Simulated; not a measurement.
# CH₄BN: one molecule under many settings

Aim: run CH₄BN under a spread of inputs, and see what each costs and gives.

Method: the settings change from run to run; program: unnamed code, Gaussian basis.

1 further run of the same task is left out (it didn't finish).

### Step 1. The geometry

The geometry comes from an earlier relaxation with PBE0-D4 in a triple-zeta def2 set; it is a stationary point, not always the lowest conformer.

SMILES `BN=C`, 7 atoms, charge 0, spin multiplicity 1.

Atoms are counted from 1 here; the program's logs count them from 0.

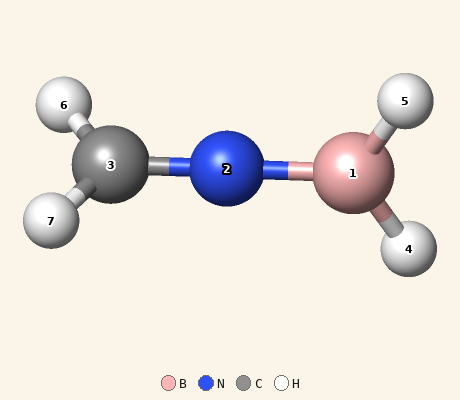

The structure; boron pink, nitrogen blue, carbon grey, hydrogen white; atoms are numbered from 1 in the order of the file.

### Step 2. RPA/def2-TZVPD

This run has unrestricted orbitals.

The input, in.yaml:

```yaml
crystal:
  periodic: [false, false, false]
  atoms:
    - {symbol: B, position_ang: [-1.112103, 0.375981, -0.546400]}
    - {symbol: N, position_ang: [0.050312, -0.023903, 0.013480]}
    - {symbol: C, position_ang: [1.117802, -0.391268, 0.527657]}
    - {symbol: H, position_ang: [-1.531526, -0.227172, -1.491159]}
    - {symbol: H, position_ang: [-1.680533, 1.318842, -0.077435]}
    - {symbol: H, position_ang: [1.137705, -1.127163, 1.336636]}
    - {symbol: H, position_ang: [2.079543, 0.006782, 0.191522]}
basis:
  gaussian: {orbitals: def2-TZVPD}
magnetization: {spin_polarized: true, initial_magnetization: 0}
hamiltonian: {xc: {name: PBE0}}
correlation: {method: rpa}
```

Command:

```console
$ dft run in.yaml --threads 2 --pin off --events-out ev --progress --plain --max-ram 4352MiB
```

What it wrote:

```text
Functional definition: PBE0
  name "PBE0"
  cite "Adamo & Barone, J. Chem. Phys. 110, 6158 (1999) doi:10.1063/1.478522"
  cite "Perdew, Burke & Ernzerhof, Phys. Rev. Lett. 77, 3865 (1996) doi:10.1103/PhysRevLett.77.3865"
  parent pbe
  parameter a = 0.25
  parameter kappa = 0.804
  parameter beta = 0.06672455060314922
  exchange = (1 - a)*pbe_x(kappa = kappa, mu = beta*pi^2/3) + a*exact_x
  correlation = pbe_c(beta = beta)
1004 factors; integrals over basis functions are off by at most 8.0e-4 eV
mean field evaluation 1: about -3260.4222 eV, gradient 3.3e1 eV
mean field evaluation 2: about -3260.4360 eV, gradient 3.3e1 eV
mean field evaluation 4: about -3264.8347 eV, gradient 9.2e0 eV
mean field evaluation 8: about -3265.1780 eV, gradient 1.4e-1 eV
mean field evaluation 16: about -3265.1781 eV, gradient 4.1e-6 eV
mean field -3265.17809125 eV, -119.9930816363 hartree, gradient 4.1e-6 eV, S^2 0.000000; 0 other end points of the search recorded, 0 dependent functions left out
3 core orbitals not correlated: weight in the atoms' cores, before any rotation towards them, 1.000 or more for the frozen orbitals, at most 0.000 for the correlated occupied ones
reference -3247.58554477 eV, -119.3465674777 hartree; 8, 8 occupied and 136, 136 virtual orbitals, 1004 factors
Total energy: -3266.65909413 eV, -120.0475074881 hartree
```

It took 4.1 s on 2 threads of Arm Neoverse V1, shared host; peak memory 0.31 GiB.

⟨S²⟩ 0.000.

### Step 3. SPW92/def2-TZVPD

Edit in.yaml of step 2 so:

```diff
@@ -12,4 +12,2 @@
   gaussian: {orbitals: def2-TZVPD}
-magnetization: {spin_polarized: true, initial_magnetization: 0}
-hamiltonian: {xc: {name: PBE0}}
-correlation: {method: rpa}
+hamiltonian: {xc: {name: SPW92}}
```

Same command.

What it wrote:

```text
Functional definition: SPW92
  name "SPW92"
  cite "Dirac, Proc. Camb. Phil. Soc. 26, 376 (1930) doi:10.1017/S0305004100016108"
  cite "Slater, Phys. Rev. 81, 385 (1951) doi:10.1103/PhysRev.81.385"
  cite "Perdew & Wang, Phys. Rev. B 45, 13244 (1992) doi:10.1103/PhysRevB.45.13244"
  exchange = slater_x
  correlation = pw_c
722 factors; their error is unknown
mean field evaluation 1: about -3230.7254 eV, gradient 6.0e1 eV
mean field evaluation 2: about -3205.6207 eV, gradient 1.1e2 eV
mean field evaluation 4: about -3238.7905 eV, gradient 8.0e0 eV
mean field evaluation 8: about -3238.9279 eV, gradient 3.5e-1 eV
mean field -3238.92807846 eV, -119.0284114591 hartree, gradient 3.5e-5 eV, S^2 0.000000; 0 other end points of the search recorded, 0 dependent functions left out
reference -3238.92811944 eV, -119.0284129652 hartree; 11, 11 occupied and 136, 136 virtual orbitals, 722 factors
Total energy: -3238.92811944 eV, -119.0284129652 hartree
```

Wall time 0.75 s (2 threads of Arm Neoverse V1, shared host).

### Step 4. LC-wPBE/cc-pVTZ

This run has multiplicity 3, atoms shaken by 0.03 Å, a grid of angular degree 47.

The input, in.yaml:

```yaml
crystal:
  periodic: [false, false, false]
  atoms:
    - {symbol: B, position_ang: [-1.084918, 0.346964, -0.599890]}
    - {symbol: N, position_ang: [0.067047, -0.014721, 0.002701]}
    - {symbol: C, position_ang: [1.148889, -0.404075, 0.532243]}
    - {symbol: H, position_ang: [-1.513752, -0.208046, -1.461366]}
    - {symbol: H, position_ang: [-1.651781, 1.316683, -0.078870]}
    - {symbol: H, position_ang: [1.093675, -1.140102, 1.284287]}
    - {symbol: H, position_ang: [2.057070, 0.002630, 0.157753]}
basis:
  gaussian: {orbitals: cc-pVTZ, final_grid: {core_spheres: 20, valence_spheres: 16, degree: 47}}
magnetization: {spin_polarized: true, initial_magnetization: 2}
hamiltonian: {xc: {name: LC-wPBE}}
```

The command is unchanged.

What it wrote, shortened:

```text
Functional definition: LC-wPBE
  name "LC-wPBE"
  cite "Vydrov & Scuseria, J. Chem. Phys. 125, 234109 (2006) doi:10.1063/1.2409292"
  cite "Heyd & Scuseria, J. Chem. Phys. 120, 7274 (2004) doi:10.1063/1.1668634"
  cite "Ernzerhof & Perdew, J. Chem. Phys. 109, 3313 (1998) doi:10.1063/1.476928"
  cite "Perdew, Burke & Ernzerhof, Phys. Rev. Lett. 77, 3865 (1996) doi:10.1103/PhysRevLett.77.3865"
  parent pbe
[...]
791 factors; their error is unknown
255 factors; integrals over basis functions are off by at most 2.6e-5 eV
[...]
mean field -3262.50479783 eV, -119.8948399152 hartree, gradient 5.5e-6 eV, S^2 2.006334; 2 other end points of the search recorded, 0 dependent functions left out
reference -3262.50479784 eV, -119.8948399154 hartree; 12, 10 occupied and 134, 136 virtual orbitals, 791 factors
Total energy: -3262.50479784 eV, -119.8948399154 hartree
```

It took 11 s on 2 threads of Arm Neoverse V1, shared host; peak memory 0.31 GiB.

⟨S²⟩ 2.006.

### Step 5. LC-wPBE/STO-3G

Set apart from the defaults: charge +1, multiplicity 2.

The input, in.yaml:

```yaml
crystal:
  periodic: [false, false, false]
  atoms:
    - {symbol: B, position_ang: [-1.112103, 0.375981, -0.546400]}
    - {symbol: N, position_ang: [0.050312, -0.023903, 0.013480]}
    - {symbol: C, position_ang: [1.117802, -0.391268, 0.527657]}
    - {symbol: H, position_ang: [-1.531526, -0.227172, -1.491159]}
    - {symbol: H, position_ang: [-1.680533, 1.318842, -0.077435]}
    - {symbol: H, position_ang: [1.137705, -1.127163, 1.336636]}
    - {symbol: H, position_ang: [2.079543, 0.006782, 0.191522]}
basis:
  gaussian: {orbitals: STO-3G}
total_charge: 1
magnetization: {spin_polarized: true, initial_magnetization: 1}
hamiltonian: {xc: {name: LC-wPBE}}
output: {forces: true}
```

Launched as before.

What it wrote, shortened:

```text
Functional definition: LC-wPBE
  name "LC-wPBE"
  cite "Vydrov & Scuseria, J. Chem. Phys. 125, 234109 (2006) doi:10.1063/1.2409292"
  cite "Heyd & Scuseria, J. Chem. Phys. 120, 7274 (2004) doi:10.1063/1.1668634"
  cite "Ernzerhof & Perdew, J. Chem. Phys. 109, 3313 (1998) doi:10.1063/1.476928"
  cite "Perdew, Burke & Ernzerhof, Phys. Rev. Lett. 77, 3865 (1996) doi:10.1103/PhysRevLett.77.3865"
  parent pbe
[...]
255 factors; integrals over basis functions are off by at most 3.3e-5 eV
120 factors; integrals over basis functions are off by at most 5.1e-6 eV
[...]
mean field -3215.23491586 eV, -118.1577037932 hartree, gradient 2.0e-5 eV, S^2 0.762217; 2 other end points of the search recorded, 0 dependent functions left out
[...]
reference -3215.23491586 eV, -118.1577037933 hartree; 11, 10 occupied and 8, 9 virtual orbitals, 255 factors
Total energy: -3215.23491586 eV, -118.1577037933 hartree
Atom 0 at    -1.112103     0.375981    -0.546400 Å, force    -6.619915     2.275389    -3.190060 eV/Å
Atom 1 at     0.050312    -0.023903     0.013480 Å, force     3.612504    -1.242687     1.739678 eV/Å
Atom 2 at     1.117802    -0.391268     0.527657 Å, force     1.282142    -0.441290     0.617698 eV/Å
Atom 3 at    -1.531526    -0.227172    -1.491159 Å, force     0.252287     0.205733     0.405674 eV/Å
Atom 4 at    -1.680533     1.318842    -0.077435 Å, force     0.304459    -0.395147    -0.135776 eV/Å
Atom 5 at     1.137705    -1.127163     1.336636 Å, force    -0.010725    -0.913746     1.007383 eV/Å
Atom 6 at     2.079543     0.006782     0.191522 Å, force     1.179248     0.511746    -0.444596 eV/Å
Dipole moment:     0.371132    -0.127714     0.178740 e Å
```

Wall time 1 s (2 threads of Arm Neoverse V1, shared host).

Largest force 7.693 eV/Å, ⟨S²⟩ 0.762.

### Step 6. wPBEh/aug-pcseg-2

Options: atoms shaken by 0.15 Å, the search for lower states set to light.

The input, in.yaml:

```yaml
crystal:
  periodic: [false, false, false]
  atoms:
    - {symbol: B, position_ang: [-0.984609, 0.370468, -0.742017]}
    - {symbol: N, position_ang: [-0.047034, -0.143285, 0.131163]}
    - {symbol: C, position_ang: [1.219051, -0.465335, 0.281698]}
    - {symbol: H, position_ang: [-1.395833, -0.512591, -1.691326]}
    - {symbol: H, position_ang: [-1.438720, 1.407884, -0.144890]}
    - {symbol: H, position_ang: [1.283235, -0.859330, 1.386690]}
    - {symbol: H, position_ang: [2.065567, 0.163777, 0.227883]}
basis:
  gaussian: {orbitals: aug-pcseg-2}
hamiltonian: {xc: {name: wPBEh}}
scf: {lower_state_search: light}
output: {forces: true}
```

Same command.

What it wrote, shortened:

```text
Functional definition: wPBEh
  name "wPBEh"
  cite "Heyd, Scuseria & Ernzerhof, J. Chem. Phys. 118, 8207 (2003) doi:10.1063/1.1564060"
  cite "Krukau, Vydrov, Izmaylov & Scuseria, J. Chem. Phys. 125, 224106 (2006) doi:10.1063/1.2404663"
  cite "Heyd & Scuseria, J. Chem. Phys. 120, 7274 (2004) doi:10.1063/1.1668634"
  cite "Ernzerhof & Perdew, J. Chem. Phys. 109, 3313 (1998) doi:10.1063/1.476928"
  cite "Perdew, Burke & Ernzerhof, Phys. Rev. Lett. 77, 3865 (1996) doi:10.1103/PhysRevLett.77.3865"
  parent pbe
[...]
828 factors; their error is unknown
148 factors; integrals over basis functions are off by at most 4.4e-6 eV
[...]
mean field -3263.60584731 eV, -119.9353027372 hartree, gradient 2.0e-5 eV, S^2 0.000000; 0 other end points of the search recorded, 0 dependent functions left out
[...]
reference -3263.60589864 eV, -119.9353046237 hartree; 11, 11 occupied and 219, 219 virtual orbitals, 828 factors
Total energy: -3263.60589864 eV, -119.9353046237 hartree
Atom 0 at    -0.984609     0.370468    -0.742017 Å, force    -0.987556    -0.951097     0.793052 eV/Å
Atom 1 at    -0.047034    -0.143285     0.131163 Å, force     3.517631    -0.813453    -2.742857 eV/Å
Atom 2 at     1.219051    -0.465335     0.281698 Å, force    -4.534918     0.554643     5.962986 eV/Å
Atom 3 at    -1.395833    -0.512591    -1.691326 Å, force     0.617658     2.173950     1.568418 eV/Å
Atom 4 at    -1.438720     1.407884    -0.144890 Å, force    -0.037500    -0.996731    -1.487551 eV/Å
Atom 5 at     1.283235    -0.859330     1.386690 Å, force     0.444047    -0.680113    -2.051502 eV/Å
Atom 6 at     2.065567     0.163777     0.227883 Å, force     0.980638     0.712802    -2.042547 eV/Å
Dipole moment:     0.342262     0.059252     0.049235 e Å
```

Run time: 4.4 s. Hardware: 2 threads of Arm Neoverse V1, shared host; peak memory 0.46 GiB.

Largest force 7.512 eV/Å, dipole 1.69 D.

### Step 7. revPBE0/def2-mTZVP

Set apart from the defaults: finite nuclei, D4 dispersion, high accuracy.

The input, in.yaml:

```yaml
crystal:
  periodic: [false, false, false]
  atoms:
    - {symbol: B, position_ang: [-1.112103, 0.375981, -0.546400]}
    - {symbol: N, position_ang: [0.050312, -0.023903, 0.013480]}
    - {symbol: C, position_ang: [1.117802, -0.391268, 0.527657]}
    - {symbol: H, position_ang: [-1.531526, -0.227172, -1.491159]}
    - {symbol: H, position_ang: [-1.680533, 1.318842, -0.077435]}
    - {symbol: H, position_ang: [1.137705, -1.127163, 1.336636]}
    - {symbol: H, position_ang: [2.079543, 0.006782, 0.191522]}
basis:
  gaussian: {orbitals: def2-mTZVP, nuclear_model: gaussian}
hamiltonian: {xc: {name: revPBE0}, dispersion: d4}
accuracy: high
```

The command is unchanged.

What it wrote, shortened:

```text
Functional definition: revPBE0
  name "revPBE0"
  cite "Zhang & Yang, Phys. Rev. Lett. 80, 890 (1998) doi:10.1103/PhysRevLett.80.890"
  cite "Adamo & Barone, J. Chem. Phys. 110, 6158 (1999) doi:10.1063/1.478522"
  cite "Perdew, Burke & Ernzerhof, Phys. Rev. Lett. 77, 3865 (1996) doi:10.1103/PhysRevLett.77.3865"
[...]
1401 factors; integrals over basis functions are off by at most 3.8e-9 eV
[...]
mean field -3267.60176794 eV, -120.0821501119 hartree, gradient 7.4e-8 eV, S^2 0.000000; 0 other end points of the search recorded, 0 dependent functions left out
reference -3267.60177151 eV, -120.0821502429 hartree; 11, 11 occupied and 58, 58 virtual orbitals, 1401 factors
Total energy: -3267.79666661 eV, -120.0893125058 hartree
```

Wall time 1.7 s (2 threads of Arm Neoverse V1, shared host).

### Step 8. B97M-V/STO-3G

This run has atoms shaken by 0.03 Å, density fitting with cc-pVTZ-jkfit, high accuracy.

The input, in.yaml:

```yaml
crystal:
  periodic: [false, false, false]
  atoms:
    - {symbol: B, position_ang: [-1.138607, 0.397609, -0.548158]}
    - {symbol: N, position_ang: [0.019197, -0.003954, 0.076447]}
    - {symbol: C, position_ang: [1.113611, -0.384546, 0.535548]}
    - {symbol: H, position_ang: [-1.560974, -0.244566, -1.489015]}
    - {symbol: H, position_ang: [-1.661417, 1.335436, -0.132161]}
    - {symbol: H, position_ang: [1.184300, -1.085059, 1.393685]}
    - {symbol: H, position_ang: [2.112215, -0.031160, 0.239046]}
basis:
  gaussian: {orbitals: STO-3G, fitting: {mean_field: cc-pVTZ-jkfit}}
hamiltonian: {xc: {name: B97M-V}}
accuracy: high
output: {forces: true}
```

Launched as before.

What it wrote, shortened:

```text
Functional definition: B97M-V
  name "B97M-V"
  cite "Mardirossian & Head-Gordon, J. Chem. Phys. 142, 074111 (2015) doi:10.1063/1.4907719"
  cite "Becke, J. Chem. Phys. 107, 8554 (1997) doi:10.1063/1.475007"
  cite "Vydrov & Van Voorhis, J. Chem. Phys. 133, 244103 (2010) doi:10.1063/1.3521275"
  # Of w^i u^j: cxij and so on, Table III.
[...]
  gx(w, u) = cx00 + cx01*u + cx02*u^2 + (cx10 + cx11*u)*w
  gss(w, u) = css00 + css02*u^2 + css10*w + (css32*w^3 + css42*w^4)*u^2
  gos(w, u) = cos00 + cos01*u + cos03*u^3 + cos10*w + cos32*w^3*u^2
[...]
      + integral(e_c_pw_mod_opposite_spin*gos(b97_w_opposite, b97_u_opposite)) + vv10(b, c)
357 factors; integrals over basis functions are off by at most 8.1e-4 eV
[...]
mean field -3227.33615762 eV, -118.6024162256 hartree, gradient 1.6e-8 eV, S^2 0.000000; 0 other end points of the search recorded, 0 dependent functions left out
[...]
reference -3227.33616090 eV, -118.6024163461 hartree; 11, 11 occupied and 8, 8 virtual orbitals, 357 factors
Total energy: -3227.33616090 eV, -118.6024163461 hartree
Atom 0 at    -1.138607     0.397609    -0.548158 Å, force     0.970218    -1.297015    -0.384679 eV/Å
Atom 1 at     0.019197    -0.003954     0.076447 Å, force    -2.723442     0.864624    -1.868000 eV/Å
Atom 2 at     1.113611    -0.384546     0.535548 Å, force     1.987490    -0.994066     1.829271 eV/Å
Atom 3 at    -1.560974    -0.244566    -1.489015 Å, force     0.432944     0.606596     0.937762 eV/Å
Atom 4 at    -1.661417     1.335436    -0.132161 Å, force    -0.447016     0.541976     0.153038 eV/Å
Atom 5 at     1.184300    -1.085059     1.393685 Å, force    -0.265409    -0.096970    -0.073518 eV/Å
Atom 6 at     2.112215    -0.031160     0.239046 Å, force     0.045215     0.374854    -0.593875 eV/Å
Dipole moment:     0.341322    -0.106291     0.153876 e Å
```

It took 12 s on 2 threads of Arm Neoverse V1, shared host; peak memory 0.28 GiB.

Largest force 3.414 eV/Å, dipole 1.87 D.

### Step 9. B3LYP5/ANO-RCC-VTZP

Options: the search for lower states set to off.

The input, in.yaml:

```yaml
crystal:
  periodic: [false, false, false]
  atoms:
    - {symbol: B, position_ang: [-1.112103, 0.375981, -0.546400]}
    - {symbol: N, position_ang: [0.050312, -0.023903, 0.013480]}
    - {symbol: C, position_ang: [1.117802, -0.391268, 0.527657]}
    - {symbol: H, position_ang: [-1.531526, -0.227172, -1.491159]}
    - {symbol: H, position_ang: [-1.680533, 1.318842, -0.077435]}
    - {symbol: H, position_ang: [1.137705, -1.127163, 1.336636]}
    - {symbol: H, position_ang: [2.079543, 0.006782, 0.191522]}
basis:
  gaussian: {orbitals: ANO-RCC-VTZP}
hamiltonian: {xc: {name: B3LYP5}}
scf: {lower_state_search: off}
output: {forces: true}
```

Same command.

What it wrote, shortened:

```text
Functional definition: B3LYP5
  name "B3LYP5"
  cite "Stephens, Devlin, Chabalowski & Frisch, J. Phys. Chem. 98, 11623 (1994) doi:10.1021/j100096a001"
  cite "Becke, Phys. Rev. A 38, 3098 (1988) doi:10.1103/PhysRevA.38.3098"
  cite "Lee, Yang & Parr, Phys. Rev. B 37, 785 (1988) doi:10.1103/PhysRevB.37.785"
  cite "Vosko, Wilk & Nusair, Can. J. Phys. 58, 1200 (1980) doi:10.1139/p80-159"
[...]
948 factors; their error is unknown
[...]
mean field -3269.10785720 eV, -120.1374978711 hartree, gradient 1.9e-6 eV, S^2 0.000000; 0 other end points of the search recorded, 0 dependent functions left out
[...]
reference -3269.10810423 eV, -120.1375069493 hartree; 11, 11 occupied and 135, 135 virtual orbitals, 948 factors
Total energy: -3269.10810423 eV, -120.1375069493 hartree
Relativity: scalar
Atom 0 at    -1.112103     0.375981    -0.546400 Å, force    -0.153752     0.051427    -0.075053 eV/Å
Atom 1 at     0.050312    -0.023903     0.013480 Å, force    -0.072663     0.024831    -0.035341 eV/Å
Atom 2 at     1.117802    -0.391268     0.527657 Å, force     0.195610    -0.067446     0.094429 eV/Å
Atom 3 at    -1.531526    -0.227172    -1.491159 Å, force     0.020051     0.068539     0.086995 eV/Å
Atom 4 at    -1.680533     1.318842    -0.077435 Å, force     0.035686    -0.086095    -0.058941 eV/Å
Atom 5 at     1.137705    -1.127163     1.336636 Å, force     0.021504     0.043763    -0.048326 eV/Å
Atom 6 at     2.079543     0.006782     0.191522 Å, force    -0.046436    -0.035019     0.036236 eV/Å
Dipole moment:     0.372422    -0.128144     0.179393 e Å
Checks for a lower state left out: stability, starts, cluster_reference, orbital_swaps, neighbouring_geometries, increment
```

It took 3.3 s on 2 threads of Arm Neoverse V1, shared host; peak memory 0.3 GiB.

Largest force 0.227 eV/Å, dipole 2.08 D.

### Step 10. wB97X-V/def2-mTZVP

Set apart from the defaults: the search for lower states set to full.

Edit in.yaml of step 9 so:

```diff
@@ -11,5 +11,5 @@
 basis:
-  gaussian: {orbitals: ANO-RCC-VTZP}
-hamiltonian: {xc: {name: B3LYP5}}
-scf: {lower_state_search: off}
+  gaussian: {orbitals: def2-mTZVP}
+hamiltonian: {xc: {name: wB97X-V}}
+scf: {lower_state_search: full}
 output: {forces: true}
```

Same command.

What it wrote, shortened:

```text
Functional definition: wB97X-V
  name "wB97X-V"
  cite "Mardirossian & Head-Gordon, Phys. Chem. Chem. Phys. 16, 9904 (2014) doi:10.1039/C3CP54374A"
  cite "Becke, J. Chem. Phys. 107, 8554 (1997) doi:10.1063/1.475007"
  cite "Vydrov & Van Voorhis, J. Chem. Phys. 133, 244103 (2010) doi:10.1063/1.3521275"
[...]
      + integral(e_c_pw_opposite_spin*poly(b97_u_opposite, cos0, cos1)) + vv10(b, c)
651 factors; integrals over basis functions are off by at most 1.0e-3 eV
180 factors; integrals over basis functions are off by at most 1.2e-5 eV
[...]
mean field -3267.98480779 eV, -120.0962265666 hartree, gradient 5.8e-5 eV, S^2 0.000000; 0 other end points of the search recorded, 0 dependent functions left out
[...]
reference -3267.98480584 eV, -120.0962264949 hartree; 11, 11 occupied and 58, 58 virtual orbitals, 651 factors
Total energy: -3267.98480584 eV, -120.0962264949 hartree
Atom 0 at    -1.112103     0.375981    -0.546400 Å, force    -0.451016     0.153619    -0.218283 eV/Å
Atom 1 at     0.050312    -0.023903     0.013480 Å, force     0.094783    -0.032732     0.045301 eV/Å
Atom 2 at     1.117802    -0.391268     0.527657 Å, force     0.304382    -0.104894     0.146833 eV/Å
Atom 3 at    -1.531526    -0.227172    -1.491159 Å, force     0.013622     0.010709     0.024234 eV/Å
Atom 4 at    -1.680533     1.318842    -0.077435 Å, force     0.017254    -0.019654    -0.008102 eV/Å
Atom 5 at     1.137705    -1.127163     1.336636 Å, force     0.005803    -0.010673     0.009725 eV/Å
Atom 6 at     2.079543     0.006782     0.191522 Å, force     0.015173     0.003625     0.000292 eV/Å
Dipole moment:     0.394310    -0.135677     0.189938 e Å
```

Wall time 3 s (2 threads of Arm Neoverse V1, shared host).

Largest force 0.524 eV/Å, dipole 2.20 D.

### Step 11. All runs side by side

```
              level  charge  multiplicity  geometry  functions  energy (eV)    time
     RPA/def2-TZVPD       0             1   relaxed        147    -3266.659   4.1 s
   SPW92/def2-TZVPD       0             1   relaxed        147    -3238.928  0.75 s
    LC-wPBE/cc-pVTZ       0             3    shaken        146    -3262.505    11 s
     LC-wPBE/STO-3G       1             2   relaxed         19    -3215.235     1 s
  wPBEh/aug-pcseg-2       0             1    shaken        230    -3263.606   4.4 s
 revPBE0/def2-mTZVP       0             1   relaxed         69    -3267.797   1.7 s
      B97M-V/STO-3G       0             1    shaken         19    -3227.336    12 s
B3LYP5/ANO-RCC-VTZP       0             1   relaxed        146    -3269.108   3.3 s
 wB97X-V/def2-mTZVP       0             1   relaxed         69    -3267.985     3 s
```

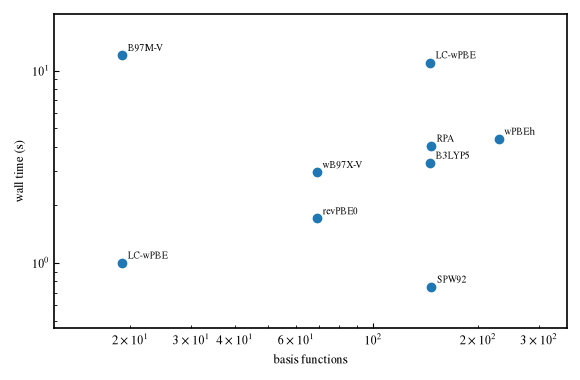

Wall time against the number of basis functions (shared host).

### Step 12. Outcome

| quantity | value |
| --- | --- |
| runs | 9 |
| quickest | SPW92/def2-TZVPD, 0.75 s |
| slowest | B97M-V/STO-3G, 12 s |
| spread of total energies, same state and geometry | 30.2 eV |
| dipole, same state and geometry | 2.08 to 2.20 D |

In words: Run time spans a factor of 16, from SPW92/def2-TZVPD to B97M-V/STO-3G. The jobs differ in tasks and options as well as level. Total energies at one charge and spin differ by 30 eV between levels, so only differences within one level mean anything. At the PBE0-D4/def2-TZVP geometry and in the same state, runs without warnings or point charges leave forces up to 0.52 eV/Å (wB97X-V/def2-mTZVP), against 7.5 eV/Å where the atoms were moved.
